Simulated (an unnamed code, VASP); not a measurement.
## Li2CoCl4: VASP beside the unnamed code

Wanted: the spread between two codes on one cell, functional and k mesh.

Program: the unnamed code. Level of theory: plane waves, with VASP 6.6.1 beside it; relaxation of cell and atoms at r2SCAN with rVV10. Results are calculated unless marked as measured.

### 1. The starting structure

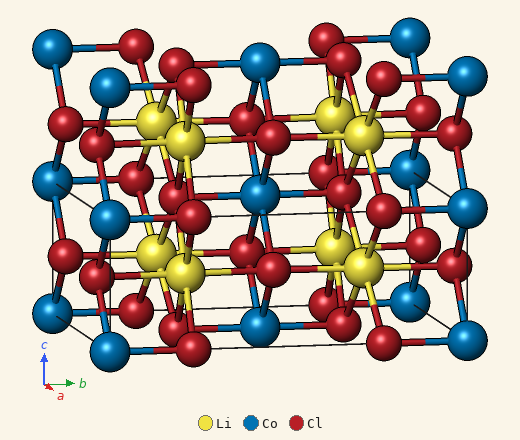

The starting structure, seen slightly off an axis (lithium yellow, cobalt blue, chlorine red). 1×1×2 cells are drawn. This picture shows the conventional cell, with its axes. Some periodic images of atoms are drawn too.

### 2. VASP: relaxation of cell and atoms, r2SCAN with rVV10

The relaxed volume is the usual yardstick between codes: its relative difference is about their pressure difference at one cell divided by the bulk modulus.

Lines of VASP's logs that name or quote its potential files are left out.

INCAR reads:

```
SYSTEM = Li2CoCl4
PREC = Accurate
ENCUT = 700
EDIFF = 1E-06
NELM = 100
ISMEAR = -1
SIGMA = 0.05
LREAL = .FALSE.
ALGO = Normal
METAGGA = R2SCAN
LUSE_VDW = .TRUE.
IVDW_NL = 2
BPARAM = 11.95
CPARAM = 0.0093
LASPH = .TRUE.
NBANDS = 34
ISPIN = 2
MAGMOM = 0 0 2 0 0 0 0
LMAXMIX = 4
LORBIT = 11
LWAVE = .FALSE.
LCHARG = .FALSE.
KPAR = 8
IBRION = 2
NSW = 60
ISIF = 3
EDIFFG = -0.01
```

POSCAR reads:

```
Li2CoCl4
1.0
    3.6192217400     -4.9155678900      0.0000000000
    3.6192217400      4.9155678900      0.0000000000
    0.0000000000      0.0000000000      3.5894800800
Li Co Cl
2 1 4
Direct
    0.5000000000      0.0000000000      0.5000000000
    0.0000000000      0.5000000000      0.5000000000
    0.0000000000      0.0000000000      0.0000000000
    0.7713001700      0.7713001700      0.5000000000
    0.7664696000      0.2335304000      0.0000000000
    0.2286998300      0.2286998300      0.5000000000
    0.2335304000      0.7664696000      0.0000000000
```

KPOINTS reads:

```
Automatic mesh
0
Gamma
4 4 6
0 0 0
```

PAW data sets: Li_sv, Co and Cl (PBE family, release 64).

Command:

```sh
$ mpirun -np 8 vasp_std
```

Numbers of over 12 decimals in the logs are rounded to 6 here.

Output:

```text
[banner, memory and clock lines left out]
running    8 mpi-ranks, on    1 nodes
 distrk:  each k-point on    1 cores,    8 groups
 distr:  one band on    1 cores,    1 groups

 POSCAR found type information on POSCAR LiCoCl
 POSCAR found :  3 types and       7 ions
|                                                                             |
|           W    W    AA    RRRRR   N    N  II  N    N   GGGG   !!!           |
|           W    W   A  A   R    R  NN   N  II  NN   N  G    G  !!!           |
|           W    W  A    A  R    R  N N  N  II  N N  N  G       !!!           |
|           W WW W  AAAAAA  RRRRR   N  N N  II  N  N N  G  GGG   !            |
|           WW  WW  A    A  R   R   N   NN  II  N   NN  G    G                |
|           W    W  A    A  R    R  N    N  II  N    N   GGGG   !!!           |
|                                                                             |
|     For optimal performance we recommend to set                             |
|       NCORE = 2 up to number-of-cores-per-socket                            |
|     NCORE specifies how many cores store one orbital (NPAR=cpu/NCORE).      |
|     This setting can greatly improve the performance of VASP for DFT.       |
|     The default, NCORE=1 might be grossly inefficient on modern             |
|     multi-core architectures or massively parallel machines. Do your        |
|     Unfortunately you need to use the default for GW and RPA                |
|     calculations (for HF NCORE is supported but not extensively tested      |
|     yet).                                                                   |
|                                                                             |

|                                                                             |
|               ----> ADVICE to this user running VASP <----                  |
|                                                                             |
|     You have switched on vdW-DFT.                                           |
|     This routine was written and supplied by Jiri Klimes. We recommend      |
|     that you carefully read and cite the following publications:            |
|       J. Klimes, D.R. Bowler, A. Michelides                                 |
|          J. Phys.: Cond Matt. 22 022201 (2010)                              |
|       J. Klimes, D.R. Bowler, A. Michelides                                 |
|          Phys. Rev. B. 83, 195131 (2011)                                    |
|     and references therein.                                                 |
|                                                                             |

|                                                                             |
|               ----> ADVICE to this user running VASP <----                  |
|                                                                             |
|     You enforced a specific xc type in the INCAR file but a different       |
|     [... a line on the potential file left out ...]
|     I HOPE YOU KNOW WHAT YOU ARE DOING!                                     |
|                                                                             |

 LDA part: xc-table for (None), standard interpolation
 POSCAR, INCAR and KPOINTS ok, starting setup
 FFT: planning ... GRIDC
 FFT: planning ... GRID_SOFT
 FFT: planning ... GRID
 WAVECAR not read
 entering main loop
       N       E                     dE             d eps       ncg     rms          rms(c)
Total rVV10 correction in eV:      1.0999097    45.5440634
Total rVV10 correction in eV:      1.0999097    45.5440634
Total rVV10 correction in eV:      1.0999097    45.5440634
Total rVV10 correction in eV:      1.0999097    45.5440634
Total rVV10 correction in eV:      1.0999097    45.5440634
Total rVV10 correction in eV:      1.0999097    45.5440634
Total rVV10 correction in eV:      1.0999097    45.5440634
Total rVV10 correction in eV:      1.0999097    45.5440634
DAV:   1     0.390113477870E+03    0.39011E+03   -0.21500E+04  3808   0.155E+03
DAV:   2    -0.534828132975E+01   -0.39546E+03   -0.36590E+03  4156   0.353E+02
DAV:   3    -0.562007734258E+02   -0.50852E+02   -0.50028E+02  4696   0.129E+02
DAV:   4    -0.620887842432E+02   -0.58880E+01   -0.58468E+01  7016   0.306E+01
DAV:   5    -0.623059338276E+02   -0.21715E+00   -0.21688E+00  5328   0.588E+00    0.167E+01
Total rVV10 correction in eV:      1.1143176    45.5440642
Total rVV10 correction in eV:      1.1143176    45.5440642
[...]
Total rVV10 correction in eV:      1.1705764    45.5440642
Total rVV10 correction in eV:      1.1705764    45.5440642
Total rVV10 correction in eV:      1.1705764    45.5440642
Total rVV10 correction in eV:      1.1705764    45.5440642
Total rVV10 correction in eV:      1.1705764    45.5440642
DAV:   2    -0.521869748589E+02   -0.26732E-05   -0.33207E-05  4488   0.322E-02    0.925E-03
Total rVV10 correction in eV:      1.1705557    45.5440642
Total rVV10 correction in eV:      1.1705557    45.5440642
Total rVV10 correction in eV:      1.1705557    45.5440642
Total rVV10 correction in eV:      1.1705557    45.5440642
Total rVV10 correction in eV:      1.1705557    45.5440642
Total rVV10 correction in eV:      1.1705557    45.5440642
Total rVV10 correction in eV:      1.1705557    45.5440642
[...]
Total rVV10 correction in eV:      1.1706082    45.5440642
Total rVV10 correction in eV:      1.1706082    45.5440642
Total rVV10 correction in eV:      1.1706082    45.5440642
Total rVV10 correction in eV:      1.1706082    45.5440642
Total rVV10 correction in eV:      1.1706082    45.5440642
Total rVV10 correction in eV:      1.1706082    45.5440642
Total rVV10 correction in eV:      1.1706082    45.5440642
Total rVV10 correction in eV:      1.1706082    45.5440642
DAV:   3    -0.521870702679E+02    0.37686E-04   -0.55441E-05  5484   0.519E-02    0.323E-02
Total rVV10 correction in eV:      1.1706133    45.5440642
Total rVV10 correction in eV:      1.1706133    45.5440642
Total rVV10 correction in eV:      1.1706133    45.5440642
Total rVV10 correction in eV:      1.1706133    45.5440642
Total rVV10 correction in eV:      1.1706133    45.5440642
Total rVV10 correction in eV:      1.1706133    45.5440642
Total rVV10 correction in eV:      1.1706133    45.5440642
Total rVV10 correction in eV:      1.1706133    45.5440642
DAV:   4    -0.521870652644E+02    0.50035E-05   -0.18810E-05  5344   0.381E-02    0.115E-02
Total rVV10 correction in eV:      1.1706119    45.5440642
Total rVV10 correction in eV:      1.1706119    45.5440642
Total rVV10 correction in eV:      1.1706119    45.5440642
Total rVV10 correction in eV:      1.1706119    45.5440642
Total rVV10 correction in eV:      1.1706119    45.5440642
Total rVV10 correction in eV:      1.1706119    45.5440642
Total rVV10 correction in eV:      1.1706119    45.5440642
Total rVV10 correction in eV:      1.1706119    45.5440642
DAV:   5    -0.521870655382E+02   -0.27376E-06   -0.24391E-06  4222   0.118E-02
Total rVV10 correction in eV:      1.1706069    45.5440642
Total rVV10 correction in eV:      1.1706069    45.5440642
Total rVV10 correction in eV:      1.1706069    45.5440642
Total rVV10 correction in eV:      1.1706069    45.5440642
Total rVV10 correction in eV:      1.1706069    45.5440642
Total rVV10 correction in eV:      1.1706069    45.5440642
Total rVV10 correction in eV:      1.1706069    45.5440642
Total rVV10 correction in eV:      1.1706069    45.5440642
Total rVV10 correction in eV:      1.1706111    45.5440642
Total rVV10 correction in eV:      1.1706111    45.5440642
Total rVV10 correction in eV:      1.1706111    45.5440642
Total rVV10 correction in eV:      1.1706111    45.5440642
Total rVV10 correction in eV:      1.1706111    45.5440642
Total rVV10 correction in eV:      1.1706111    45.5440642
Total rVV10 correction in eV:      1.1706111    45.5440642
Total rVV10 correction in eV:      1.1706111    45.5440642
  17 F= -.52187066E+02 E0= -.52187054E+02  d E =-.901052E-04  mag=     3.0000
 trial-energy change:   -0.000090  1 .order   -0.000081   -0.000101   -0.000060
 step:   2.6923(harm=  4.4585)  dis= 0.00200  next Energy=   -52.187081 (dE=-0.106E-03)
 bond charge predicted
       N       E                     dE             d eps       ncg     rms          rms(c)
Total rVV10 correction in eV:      1.1706198    45.5440642
Total rVV10 correction in eV:      1.1706198    45.5440642
Total rVV10 correction in eV:      1.1706198    45.5440642
Total rVV10 correction in eV:      1.1706198    45.5440642
Total rVV10 correction in eV:      1.1706198    45.5440642
Total rVV10 correction in eV:      1.1706198    45.5440642
Total rVV10 correction in eV:      1.1706198    45.5440642
Total rVV10 correction in eV:      1.1706198    45.5440642
DAV:   1    -0.521871111482E+02   -0.45884E-04   -0.44780E-03  3840   0.329E-01    0.414E-02
Total rVV10 correction in eV:      1.1706313    45.5440641
Total rVV10 correction in eV:      1.1706313    45.5440641
Total rVV10 correction in eV:      1.1706313    45.5440641
Total rVV10 correction in eV:      1.1706313    45.5440641
Total rVV10 correction in eV:      1.1706313    45.5440641
Total rVV10 correction in eV:      1.1706313    45.5440641
Total rVV10 correction in eV:      1.1706313    45.5440641
Total rVV10 correction in eV:      1.1706313    45.5440641
DAV:   2    -0.521871027312E+02    0.84171E-05   -0.17903E-04  5112   0.814E-02    0.253E-02
Total rVV10 correction in eV:      1.1706357    45.5440641
Total rVV10 correction in eV:      1.1706357    45.5440641
Total rVV10 correction in eV:      1.1706357    45.5440641
Total rVV10 correction in eV:      1.1706357    45.5440641
Total rVV10 correction in eV:      1.1706357    45.5440641
Total rVV10 correction in eV:      1.1706357    45.5440641
Total rVV10 correction in eV:      1.1706357    45.5440641
Total rVV10 correction in eV:      1.1706357    45.5440641
DAV:   3    -0.521870938796E+02    0.88515E-05   -0.13356E-05  5480   0.264E-02    0.160E-02
Total rVV10 correction in eV:      1.1706373    45.5440641
Total rVV10 correction in eV:      1.1706373    45.5440641
Total rVV10 correction in eV:      1.1706373    45.5440641
Total rVV10 correction in eV:      1.1706373    45.5440641
Total rVV10 correction in eV:      1.1706373    45.5440641
Total rVV10 correction in eV:      1.1706373    45.5440641
Total rVV10 correction in eV:      1.1706373    45.5440641
Total rVV10 correction in eV:      1.1706373    45.5440641
DAV:   4    -0.521870930333E+02    0.84635E-06   -0.46592E-06  5040   0.194E-02
Total rVV10 correction in eV:      1.1706302    45.5440641
Total rVV10 correction in eV:      1.1706302    45.5440641
Total rVV10 correction in eV:      1.1706302    45.5440641
Total rVV10 correction in eV:      1.1706302    45.5440641
Total rVV10 correction in eV:      1.1706302    45.5440641
Total rVV10 correction in eV:      1.1706302    45.5440641
Total rVV10 correction in eV:      1.1706302    45.5440641
Total rVV10 correction in eV:      1.1706302    45.5440641
Total rVV10 correction in eV:      1.1706363    45.5440641
Total rVV10 correction in eV:      1.1706363    45.5440641
Total rVV10 correction in eV:      1.1706363    45.5440641
Total rVV10 correction in eV:      1.1706363    45.5440641
Total rVV10 correction in eV:      1.1706363    45.5440641
Total rVV10 correction in eV:      1.1706363    45.5440641
Total rVV10 correction in eV:      1.1706363    45.5440641
Total rVV10 correction in eV:      1.1706363    45.5440641
  18 F= -.52187093E+02 E0= -.52187082E+02  d E =-.117600E-03  mag=     3.0000
 curvature:  -1.74 expect dE=-0.313E-04 dE for cont linesearch -0.138E-04
 trial: gam=-0.13452 g(F)=  0.930E-05 g(S)=  0.868E-05 ort = 0.250E-04 (trialstep = 0.199E+01)
 search vector abs. value=  0.127E-04
 reached required accuracy - stopping structural energy minimisation
```

Parts of OUTCAR (step 2):

```text
ion  position               nearest neighbor table
   1  0.500  0.000  0.500-   4 2.46   6 2.46   5 2.55   7 2.55   5 2.55   7 2.55
   2  0.000  0.500  0.500-   4 2.46   6 2.46   5 2.55   7 2.55   5 2.55   7 2.55
   3  0.000  0.000  0.000-   5 2.30   7 2.30   6 2.44   4 2.44   4 2.44   6 2.44
   4  0.771  0.771  0.500-   3 2.44   3 2.44   1 2.46   2 2.46
   5  0.766  0.234  0.000-   3 2.30   2 2.55   1 2.55   1 2.55   2 2.55
   6  0.229  0.229  0.500-   3 2.44   3 2.44   1 2.46   2 2.46
   7  0.234  0.766  0.000-   3 2.30   2 2.55   1 2.55   1 2.55   2 2.55

  LATTYP: Found a base centered orthorhombic cell.
 ALAT       =     7.2384434800
 B/A-ratio  =     1.3581836768
 C/A-ratio  =     0.4958911526

 Subroutine GETGRP returns: Found  8 space group operations
 (whereof  8 operations were pure point group operations)

The static configuration has the point symmetry D_2h.

 Found     28 irreducible k-points:

   k-points           NKPTS =     28   k-points in BZ     NKDIM =     28   number of bands    NBANDS=     34

   dimension x,y,z NGX =    54 NGY =   54 NGZ =   32
   dimension x,y,z NGXF=   108 NGYF=  108 NGZF=   64

   ENCUT  =  700.0 eV  51.45 Ry    7.17 a.u.  13.17 13.17  7.74*2*pi/ulx,y,z

   NELECT =      43.0000    total number of electrons

 k-points in reciprocal lattice and weights: Automatic mesh
   0.00000000  0.00000000  0.00000000       0.010
   0.25000000  0.00000000  0.00000000       0.042
   0.50000000  0.00000000  0.00000000       0.021
   0.25000000  0.25000000  0.00000000       0.021
   0.50000000  0.25000000  0.00000000       0.042
  -0.25000000  0.25000000  0.00000000       0.021
   0.50000000  0.50000000  0.00000000       0.010
   0.00000000  0.00000000  0.16666667       0.021
   0.25000000  0.00000000  0.16666667       0.083
[...]
-0.25000000  0.25000000  0.50000000       0.021
   0.50000000  0.50000000  0.50000000       0.010

 average (electrostatic) potential at core
       1 -65.6560       2 -65.6560       3 -90.8820       4 -95.9113       5 -95.4805
       6 -95.9113       7 -95.4805

 E-fermi :   2.6950

 spin component 1
 k-point     1 :       0.0000    0.0000    0.0000
  band No.  band energies     occupation
    ...
     19       0.7071      1.00000
     20       0.8392      1.00000
     21       1.0156      1.00000
     22       1.5555      1.00000
     23       1.8130      1.00000
     24       7.1876      0.00000
     25       8.5382      0.00000
     26       8.6359      0.00000
     27       9.1260      0.00000
     28      10.0997      0.00000
    ...

 k-point     2 :       0.2500    0.0000    0.0000
  band No.  band energies     occupation
    ...
     19       0.6087      1.00000
     20       0.8246      1.00000
     21       0.9633      1.00000
     22       1.5439      1.00000
     23       1.6991      1.00000
     24       7.7375      0.00000
     25       8.7549      0.00000
     26       9.2278      0.00000
     27       9.3776      0.00000
     28      10.5520      0.00000
    ...

 k-point     3 :       0.5000    0.0000    0.0000
  band No.  band energies     occupation
    ...
     19       0.6046      1.00000
     20       0.7675      1.00000
     21       0.8884      1.00000
     22       1.5398      1.00000
     23       1.6330      1.00000
     24       8.4422      0.00000
     25       8.9152      0.00000
     26       9.4896      0.00000
     27       9.8832      0.00000
     28      11.1033      0.00000
    ...

 k-point     4 :       0.2500    0.2500    0.0000
  band No.  band energies     occupation
    ...
     19       0.5831      1.00000
     20       0.8974      1.00000
     21       0.9147      1.00000
     22       1.5319      1.00000
     23       1.5416      1.00000
     24       8.3609      0.00000
     25       9.3194      0.00000
     26       9.6022      0.00000
     27       9.6151      0.00000
     28      10.7763      0.00000
    ...

 k-point     5 :       0.5000    0.2500    0.0000
  band No.  band energies     occupation
    ...
     19       0.5954      1.00000
     20       0.8752      1.00000
     21       0.9074      1.00000
     22       1.3423      1.00000
     23       1.5405      1.00000
     24       8.5432      0.00000
     25       9.5112      0.00000
     26       9.7126      0.00000
     27      10.1703      0.00000
     28      10.9522      0.00000
    ...

 k-point     6 :      -0.2500    0.2500    0.0000
  band No.  band energies     occupation
    ...
     19       0.5946      1.00000
     20       0.9084      1.00000
     21       0.9484      1.00000
     22       1.4414      1.00000
     23       1.5479      1.00000
     24       7.8873      0.00000
     25       9.2162      0.00000
     26       9.3242      0.00000
     27       9.5265      0.00000
     28      10.3569      0.00000
    ...

  Total        0.0023633      0.0256944     -0.0243761      0.0000000      0.0000000      0.0000000
  in kB        0.0298194      0.3242038     -0.3075706      0.0000000      0.0000000      0.0000000
  external PRESSURE =       0.0154842 kB  Pullay stress =       0.0000000 kB

  energy-cutoff  :      700.00
  volume of cell :      126.98
      direct lattice vectors                 reciprocal lattice vectors
     3.541375921 -5.129066741  0.000000000     0.141188061 -0.097483621  0.000000000
     3.541375921  5.129066741  0.000000000     0.141188061  0.097483621  0.000000000
     0.000000000  0.000000000  3.495347509     0.000000000  0.000000000  0.286094586

 POSITION                                       TOTAL-FORCE (eV/Angst)
 -----------------------------------------------------------------------------------
      1.77069     -2.56453      1.74767         0.000000      0.000000      0.000000
      1.77069      2.56453      1.74767         0.000000      0.000000      0.000000
      0.00000     -0.00000      0.00000         0.000000      0.000000      0.000000
      5.41260      0.00000      1.74767        -0.001524      0.000000     -0.000000
      3.54138     -2.65545      0.00000         0.000000     -0.009701      0.000000
      1.67015      0.00000      1.74767         0.001524      0.000000      0.000000
      3.54138      2.65545      0.00000         0.000000      0.009701      0.000000
 -----------------------------------------------------------------------------------
    total drift:                               -0.000000     -0.000000      0.000000

  FREE ENERGIE OF THE ION-ELECTRON SYSTEM (eV)
  ---------------------------------------------------
  free  energy   TOTEN  =       -52.1870930333 eV

  energy  without entropy=      -52.1870705294  energy(sigma->0) =      -52.18708178

 reached required accuracy - stopping structural energy minimisation

 total charge
# of ion       s       p       d       tot
------------------------------------------
    1        2.006   0.011   0.000   2.017
    2        2.006   0.011   0.000   2.017
    3        0.291   0.333   7.067   7.690
    4        1.605   3.574   0.000   5.180
    5        1.599   3.614   0.000   5.213
    6        1.605   3.574   0.000   5.180
    7        1.599   3.614   0.000   5.213
--------------------------------------------------
tot         10.711  14.731   7.067  32.509

 magnetization (x)
# of ion       s       p       d       tot
------------------------------------------
    1       -0.000  -0.000   0.000  -0.000
    2       -0.000  -0.000   0.000  -0.000
    3        0.020   0.014   2.575   2.609
    4        0.008   0.109   0.000   0.117
    5        0.003   0.031   0.000   0.034
    6        0.008   0.109   0.000   0.117
    7        0.003   0.031   0.000   0.034
--------------------------------------------------
tot          0.042   0.294   2.575   2.911

[... 6 further parts left out ...]
```

(Continued in part 2 of 2.)

[Lines on the potential files, build, host, timing and source positions are cut from VASP's logs without a mark.]

[Logs are printed without paths, hosts, clocks, repeated set-up lines and the standing remarks that a program may print on its own settings, such as how far it seeks lower states.]

[Hosts, paths, dates, database ids (printed as entryN), source tags and the programs' standing remarks are cut or masked in the printed files.]
